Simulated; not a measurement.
# BaTe: what Al Kα photoemission sees of the valence band

BaTe, cubic, space group Fm3̄m (No. 225), with a = 6.820 Å. An RPBE calculation by the program (a plane-wave cutoff of 420 eV and 8 × 8 × 8 k-points); the density of states was taken on 12 × 12 × 12 k-points. Each shell's density of states is weighted with its atomic cross section and broadened (Gaussian of 0.3 eV, Lorentzian of 0.05 eV growing by 0.08 eV per eV of depth).

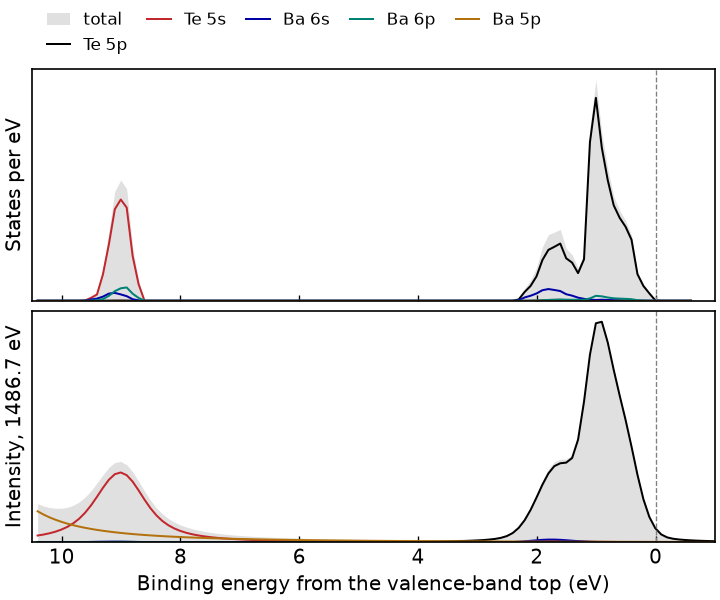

Of the filled states in the plot 21 % are Te 5s, but they give 29 % of the intensity that these states yield at 1486.7 eV, since their cross section per electron is the larger one. In the plot the spectrum peaks at 0.9 eV (Te 5p, 99 %) and 9.0 eV (Te 5s, 86 %). Another strong line lies outside the plot: Ba 5p at 12.1 eV. Spin–orbit coupling, left out here, splits the Ba 5p line. With the lifetime broadening chosen here, its tail reaches into the plot and counts in the shares.

The levels are Kohn–Sham ones, so measured peaks can lie elsewhere, and satellites and background are missing. Spin–orbit coupling is left out; it splits the Ba 5p level in two, over 1 eV apart.

Run time: 6.2 s on 2 threads of Arm Neoverse V2, shared host (SCF, bands and DOS, RPBE, BaTe, 2 atoms, k-mesh 8×8×8, cutoff 420 eV, dense mesh 12×12×12).
